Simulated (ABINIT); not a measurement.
**Quasiparticle gap of KIO3 (R3) in ABINIT**

Aim: the G0W0 gap of KIO3 (R3) on PBEsol, step by step.

Main program and level: ABINIT 10.8.3; PBEsol and many-body steps on it, plane waves.

**1. Set-up**

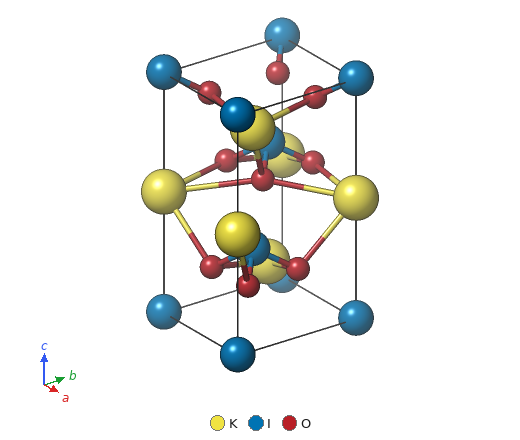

The starting structure, seen slightly off an axis (potassium yellow, iodine blue, oxygen red). This picture shows the conventional cell, with its axes. Bonds to atoms that aren't drawn are left out. Some periodic images of atoms are drawn too.

As a file:

```cif
data_structure
_symmetry_space_group_name_H-M 'R3:H'
_symmetry_Int_Tables_number 146
_cell_length_a 6.3102
_cell_length_b 6.3102
_cell_length_c 8.0370
_cell_angle_alpha 90.000
_cell_angle_beta 90.000
_cell_angle_gamma 120.000
_cell_volume 277.15
loop_
_atom_site_label
_atom_site_type_symbol
_atom_site_symmetry_multiplicity
_atom_site_Wyckoff_symbol
_atom_site_fract_x
_atom_site_fract_y
_atom_site_fract_z
_atom_site_occupancy
K1 K 3 a 0.33333 0.66667 0.17246 1
I1 I 3 a 0.33333 0.66667 0.67141 1
O1 O 9 b 0.70242 0.84023 0.89757 1
```

The cell and positions are those that the Materials Project relaxed with its own functionals (PBE, PBE+U or r2SCAN), kept fixed. Spin-orbit coupling is left out unless a step names it.

**2. Ground state**

This step: ABINIT 10.8.3; DFT, PBEsol, plane waves, norm-conserving pseudopotentials.

The ground-state density comes first.

Contents of run.abi:

```
acell 3*1.0 Angstrom
rprim 
  3.155098949409 1.821597227778 2.678999402088
  -3.155098949409 1.821597227778 2.678999402088
  0.000000000000 -3.643194455506 2.678999402123
ntypat 3
znucl 19 53 8
natom 5
typat 1 2 3 3 3
xred 
  0.505789000000 0.505789000000 0.505789000000
  0.004742000000 0.004742000000 0.004742000000
  0.599984000000 0.035378000000 0.057337000000
  0.035378000000 0.057337000000 0.599984000000
  0.057337000000 0.599984000000 0.035378000000
pp_dirpath "pseudos"
pseudos "K.upf, I.upf, O.upf"
ecut 36
ngkpt 4 4 4
nshiftk 1
shiftk 0 0 0
kptopt 1
chksymbreak 0
nband 23
occopt 1
tolvrs 1e-10
nstep 60
prtwf 0
optforces 0
optstress 0
indata_prefix "in"
outdata_prefix "out"
tmpdata_prefix "tmp"
```

Command:

```sh
OMP_NUM_THREADS=1 mpirun -n 4 abinit run.abi > log
```

Numbers of over 12 decimals in the logs are rounded to 6 here.

The log of the run:

```text
.Version 10.8.3 of ABINIT. v10.8.2 released Aug 2026.

 Symmetries : space group R3 (#146); Bravais hR (rhombohedral)
================================================================================
 Values of the parameters that define the memory need of the present run
     intxc =       0    ionmov =       0      iscf =       7    lmnmax =       6
     lnmax =       6     mgfft =      48  mpssoang =       3    mqgrid =    3001
     natom =       5  nloc_mem =       1    nspden =       1   nspinor =       1
    nsppol =       1      nsym =       3    n1xccc =    2501    ntypat =       3
    occopt =       1   xclevel =       2
-    mband =          23        mffmem =           1         mkmem =           4
       mpw =        6464          nfft =      110592          nkpt =          14
================================================================================
  Rough estimation (10% accuracy) of disk space for files :
================================================================================

--------------------------------------------------------------------------------
------------- Echo of variables that govern the present computation ------------
--------------------------------------------------------------------------------
 -outvars: echo values of preprocessed input variables --------
            acell      1.8897261259E+00  1.8897261259E+00  1.8897261259E+00 Bohr

      chksymbreak           0
             ecut      3.60000000E+01 Hartree
-          fftalg         312

              ixc     -116133
              kpt      0.00000000E+00  0.00000000E+00  0.00000000E+00
                       2.50000000E-01  0.00000000E+00  0.00000000E+00
                       5.00000000E-01  0.00000000E+00  0.00000000E+00
                       2.50000000E-01  2.50000000E-01  0.00000000E+00
                       5.00000000E-01  2.50000000E-01  0.00000000E+00
                      -2.50000000E-01  2.50000000E-01  0.00000000E+00
                       2.50000000E-01  5.00000000E-01  0.00000000E+00
                       5.00000000E-01  5.00000000E-01  0.00000000E+00
                       2.50000000E-01  2.50000000E-01  2.50000000E-01
                       5.00000000E-01  2.50000000E-01  2.50000000E-01
                      -2.50000000E-01  2.50000000E-01  2.50000000E-01
[...]
kptrlatt        4    0    0      0    4    0      0    0    4
          kptrlen      3.41825527E+01
P           mkmem           4
            natom           5
            nband          23
            ngfft          48      48      48
             nkpt          14
            nstep          60
             nsym           3
           ntypat           3
              occ      2.000000  2.000000  2.000000  2.000000  2.000000  2.000000
                       2.000000  2.000000  2.000000  2.000000  2.000000  2.000000
                       2.000000  2.000000  2.000000  2.000000  2.000000  0.000000
                       0.000000  0.000000  0.000000  0.000000  0.000000
        optforces           0
        optstress           0
            prtwf           0
            rprim      3.1550989494E+00  1.8215972278E+00  2.6789994021E+00
[...]
spgroup         146

           tolvrs      1.00000000E-10

             xred      5.0578900000E-01  5.0578900000E-01  5.0578900000E-01
[...]
znucl       19.00000   53.00000    8.00000

================================================================================

 chkinp: Checking input parameters for consistency.

================================================================================
== DATASET  1 ==================================================================
-   mpi_nproc: 4, omp_nthreads: 1 (-1 if OMP is not activated)

--- !DatasetInfo
iteration_state: {dtset: 1, }
dimensions: {natom: 5, nkpt: 14, mband: 23, nsppol: 1, nspinor: 1, nspden: 1, mpw: 6464, }
cutoff_energies: {ecut:  36.0, pawecutdg:  -1.0, }
electrons: {nelect:   3.40000000E+01, charge:   0.00000000E+00, occopt:   1.00000000E+00, tsmear:   1.00000000E-02, }

 Real(R)+Recip(G) space primitive vectors, cartesian coordinates (Bohr,Bohr^-1):
 R(1)=  5.9622729  3.4423199  5.0625752  G(1)=  0.0838606  0.0484170  0.0658426
 R(2)= -5.9622729  3.4423199  5.0625752  G(2)= -0.0838606  0.0484170  0.0658426
 R(3)=  0.0000000 -6.8846397  5.0625752  G(3)=  0.0000000 -0.0968339  0.0658426
 Unit cell volume ucvol=  6.2342729E+02 bohr^3
 Angles (23,13,12)=  8.84851769E+01  8.84851769E+01  8.84851769E+01 degrees

 getcut: wavevector=  0.0000  0.0000  0.0000  ngfft=  48  48  48
         ecut(hartree)=     36.000   => boxcut(ratio)=   2.08007

--- Pseudopotential description ------------------------------------------------
- K Generated using ONCVPSP code by D. R. Hamann
- 19.00000   9.00000  180301                  znucl, zion, pspdat
12 -116133 2 -1 2250                          pspcod,pspxc,lmax,lloc,mmax
     nproj     2     2     2
  pspatm : epsatm=    8.32504554
         --- l  ekb(1:nproj) -->
[...]
pspatm: atomic psp has been read  and splines computed

- I Generated using ONCVPSP code by D. R. Hamann
- 53.00000   7.00000  180301                  znucl, zion, pspdat
12 -116133 2 -1 1182                          pspcod,pspxc,lmax,lloc,mmax
     nproj     2     2     2
  pspatm : epsatm=   18.14238455
         --- l  ekb(1:nproj) -->
[...]
pspatm: atomic psp has been read  and splines computed

- O Generated using ONCVPSP code by D. R. Hamann
-  8.00000   6.00000  180301                  znucl, zion, pspdat
12 -116133 2 -1 936                           pspcod,pspxc,lmax,lloc,mmax
     nproj     2     2     1
  pspatm : epsatm=    6.22910120
         --- l  ekb(1:nproj) -->
[...]
2   -1.335834
 pspatm: atomic psp has been read  and splines computed

   1.53526095E+03                                ecore*ucvol(ha*bohr**3)
--------------------------------------------------------------------------------

_setup2: Arith. and geom. avg. npw (full set) are    6431.734    6431.718

================================================================================

--- !BeginCycle
iteration_state: {dtset: 1, }
solver: {iscf: 7, nstep: 60, nline: 4, wfoptalg: 0, }
tolerances: {tolvrs: 1.00E-10, }

     iter   Etot(hartree)      deltaE(h)  residm     vres2
 ETOT  1  -91.760865643986    -9.176E+01 1.068E-01 1.610E+03
 ETOT  2  -91.594489634455     1.664E-01 1.121E-02 1.933E+03
 ETOT  3  -92.307006322675    -7.125E-01 1.682E-02 4.042E+01
 ETOT  4  -92.320970714200    -1.396E-02 3.641E-03 4.847E-01
 ETOT  5  -92.321016891808    -4.618E-05 1.785E-03 3.309E-02
 ETOT  6  -92.321019015016    -2.123E-06 1.770E-03 8.950E-03
 ETOT  7  -92.321020173390    -1.158E-06 1.126E-03 5.053E-04
 ETOT  8  -92.321020234082    -6.069E-08 9.731E-04 2.190E-05
 ETOT  9  -92.321020235282    -1.199E-09 5.153E-04 1.141E-06
 ETOT 10  -92.321020235439    -1.574E-10 4.177E-04 8.158E-08
 ETOT 11  -92.321020235442    -2.899E-12 1.991E-04 4.204E-09
 ETOT 12  -92.321020235442    -3.837E-13 2.468E-04 2.747E-10
 ETOT 13  -92.321020235441     1.052E-12 1.331E-04 2.035E-11

 At SCF step   13       vres2   =  2.03E-11 < tolvrs=  1.00E-10 =>converged.

--- !ResultsGS
iteration_state: {dtset: 1, }
comment   : Summary of ground state results
lattice_vectors:
- [  5.9622729,   3.4423199,   5.0625752, ]
- [ -5.9622729,   3.4423199,   5.0625752, ]
- [  0.0000000,  -6.8846397,   5.0625752, ]
lattice_lengths: [   8.54564,    8.54564,    8.54564, ]
lattice_angles: [ 88.485,  88.485,  88.485, ] # degrees, (23, 13, 12)
lattice_volume:   6.2342729E+02
convergence: {deltae:  1.052E-12, res2:  2.035E-11, residm:  1.331E-04, diffor:  0.000E+00, }
etotal    :  -9.23210202E+01
entropy   :   0.00000000E+00
fermie    :   7.03256829E-02
cartesian_stress_tensor: null
pressure_GPa: null
xred      :
- [  5.0579E-01,   5.0579E-01,   5.0579E-01,  K]
- [  4.7420E-03,   4.7420E-03,   4.7420E-03,  I]
- [  5.9998E-01,   3.5378E-02,   5.7337E-02,  O]
- [  3.5378E-02,   5.7337E-02,   5.9998E-01,  O]
- [  5.7337E-02,   5.9998E-01,   3.5378E-02,  O]
cartesian_forces: null
force_length_stats: {min: null, max: null, mean: null, }

 Integrated electronic density in atomic spheres:
 ------------------------------------------------
 Atom  Sphere_radius  Integrated_density
[...]
================================================================================

 ----iterations are completed or convergence reached----

 Mean square residual over all n,k,spin=   98.849E-08; max=  13.309E-05
 reduced coordinates (array xred) for    5 atoms
       0.505789000000      0.505789000000      0.505789000000
       0.004742000000      0.004742000000      0.004742000000
       0.599984000000      0.035378000000      0.057337000000
       0.035378000000      0.057337000000      0.599984000000
       0.057337000000      0.599984000000      0.035378000000
 rms dE/dt=  0.0000E+00; max dE/dt=  0.0000E+00; dE/dt below (all hartree)
    1       0.000000000000      0.000000000000      0.000000000000
    2       0.000000000000      0.000000000000      0.000000000000
    3       0.000000000000      0.000000000000      0.000000000000
    4       0.000000000000      0.000000000000      0.000000000000
    5       0.000000000000      0.000000000000      0.000000000000

 cartesian coordinates (angstrom) at end:
    1      0.000000     2.529e-11     4.065025
    2     -0.000000     2.4e-13     0.038111
    3      1.781388     0.948484     1.855740
    4     -0.069283    -2.016969     1.855740
    5     -1.712105     1.068485     1.855740
 length scales=  1.889726125908  1.889726125908  1.889726125908 bohr
              =  1.000000000000  1.000000000000  1.000000000000 angstroms
 prteigrs : about to open file out_EIG
 Fermi (or HOMO) energy (hartree) =   0.07033   Average Vxc (hartree)=  -0.33484
 Eigenvalues (hartree) for nkpt=  14  k points:
 kpt#   1, nband= 23, wtk=  0.01563, kpt=  0.0000  0.0000  0.0000 (reduced coord)
  -0.95836   -0.66457   -0.55324   -0.55324   -0.35395   -0.35329   -0.35329   -0.28117
  -0.15651   -0.15651   -0.14885    0.01236    0.01236    0.02216    0.02252    0.02252
   0.03197    0.25146    0.30771    0.30771    0.32727    0.34716    0.34716
 prteigrs : prtvol=0 or 1, do not print more k-points.

--- !EnergyTerms
iteration_state     : {dtset: 1, }
comment             : Components of total free energy in Hartree
kinetic             :  4.61900577187511E+01
hartree             :  2.34748995036791E+01
xc                  : -2.26186048866772E+01
Ewald energy        : -6.29363404063826E+01
psp_core            :  2.46261427473818E+00
local_psp           : -7.75928578422372E+01
non_local_psp       : -1.30078859731260E+00
total_energy        : -9.23210202354412E+01
total_energy_eV     : -2.51218294024962E+03
band_energy         : -8.71729451903825E+00

== END DATASET(S) ==============================================================
================================================================================

 -outvars: echo values of variables after computation  --------
           etotal     -9.2321020235E+01
            nband          23
             nkpt          14
          spgroup         146
 [... the other variables as echoed above ...]

 Calculation completed.
```

Run time: 30 s. Hardware: 4 MPI ranks of Arm Neoverse V1, shared host; peak memory 0.36 GiB; 2 min of CPU time.

Numbers from this step:

- total energy: -2512.1829 eV
- gap: 2.457 eV
- k of the valence top: 0.5, 0.5, 0.5
- k of the conduction bottom: 0.5, 0.5, 0.5
- least direct gap: 2.457 eV

The gap is direct, at (0.500, 0.500, 0.500).

[end of part 1 of 3]

[Paths, hosts, dates, memory and timing lines, banners, echoed tables and standing remarks are left out of the program output.]

[Logs are printed without paths, hosts, clocks, repeated set-up lines and the standing remarks that a program may print on its own settings, such as how far it seeks lower states.]

[Runs of the session that timed out or met a known fault of the program may be left out.]

[Hosts, paths, dates, database ids (printed as entryN), source tags and the programs' standing remarks are cut or masked in the printed files.]

[G0W0 gaps are taken among the corrected bands and points alone; a level outside them can change the order at an edge.]

[Where the unnamed code stands beside ABINIT at settings called matched, ABINIT's density can come from a denser mesh and the files from another edition; pairs whose starting gaps differed by over 0.03 eV were left out, so agreement reads better than it is.]
